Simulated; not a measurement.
# SiC(110) seen layer by layer

A film of SiC (space group F4̄3m) with (110) faces, 8 atomic planes thick (a = 4.358 Å and b = 3.082 Å in the plane). Dots are coloured by the share of each state in the outer layers of the two faces and the vacuum beyond; lines join the levels by number. Computed with PBE (a plane-wave cutoff of 420 eV and 10 × 12 × 1 k-points). Zero is the highest filled state on the path.

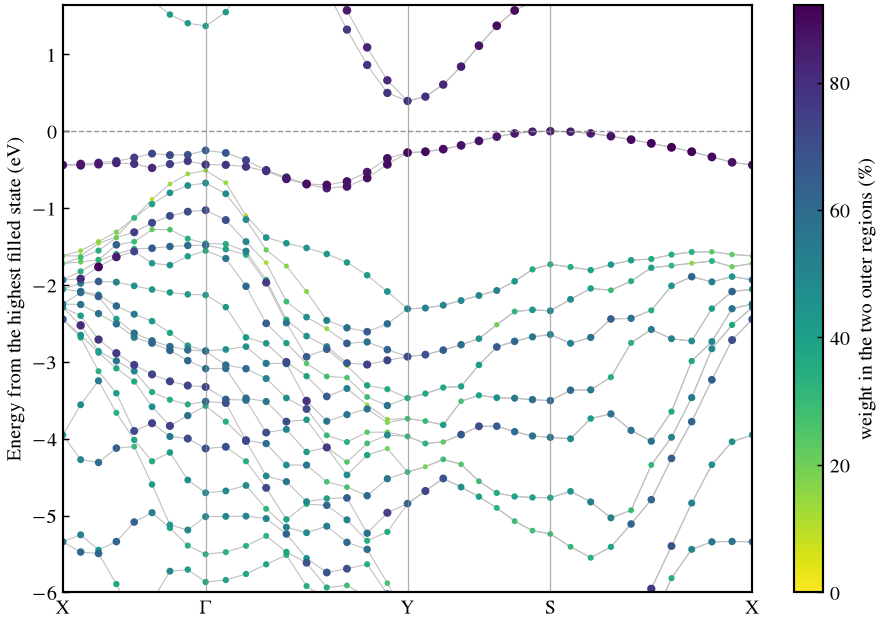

Some levels have almost nothing in the middle of the slab. At the labelled points these stand out:

| point | energy (eV) | weight in the two outer regions (%) | weight in the middle region (%) |
| --- | --- | --- | --- |
| Y | −0.28 | 90 | 6 |
| X | −0.44 | 87 | 7 |
| S | 0.00 | 85 | 8 |

A surface state looks like this in a slab calculation. With only 8 planes, though, a film level with a node in the middle can look much the same. For comparison, half of all levels shown have more than 50 % of their weight in the outer regions and more than 38 % in the middle one. In a film of 8 planes other surface states can reach the middle too and so miss this list.

Spin–orbit coupling is left out.

Cost of the run (SCF, states at listed k-points and DOS, PBE, SiC, 16 atoms, k-mesh 10×12×1, cutoff 420 eV): 67 s of wall time on 4 threads of Intel Xeon at 2.50GHz (Skylake/Cascade Lake), shared host.
